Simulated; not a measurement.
# Vibrational spectrum of crystalline Na

Sodium (Na, space group Im3̄m, No. 229), a = 4.059 Å. Frequencies computed with LDA by density-functional perturbation theory on 4 × 4 × 4 wavevectors (a plane-wave cutoff of 1034 eV and 12 × 12 × 12 k-points), at the computed lattice constants. The density of states is smoothed a little.

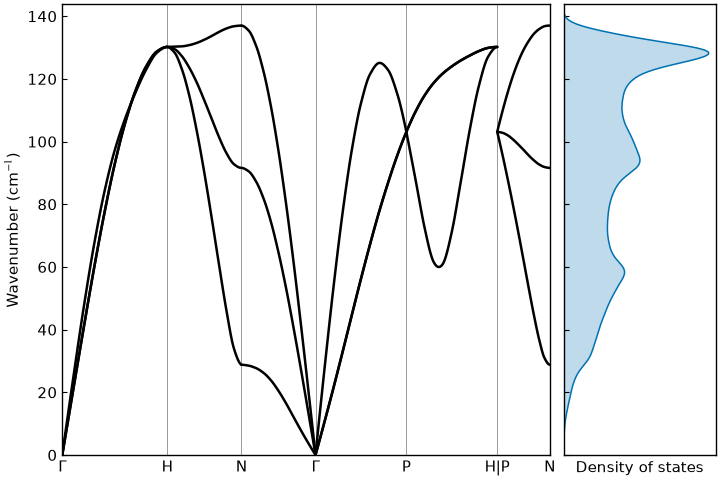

One atom in the primitive cell leaves just the three acoustic branches. Half of the modes lie below 95.0 cm⁻¹, and the density of states is highest near 129 cm⁻¹. The slopes of the acoustic branches next to Γ give speeds of sound towards H of 2.4 km/s for the two transverse waves and 2.9 km/s for the longitudinal one. With these modes the heat capacity at 300 K is 98 % of the Dulong–Petit value. The zero-point energy comes to 16.8 meV per atom.

Run time: 77 s on 4 threads of Arm Neoverse V1, shared host (DFPT phonons, LDA, Na, 1 atom, k-mesh 12×12×12, cutoff 1034 eV, q-mesh 4×4×4).
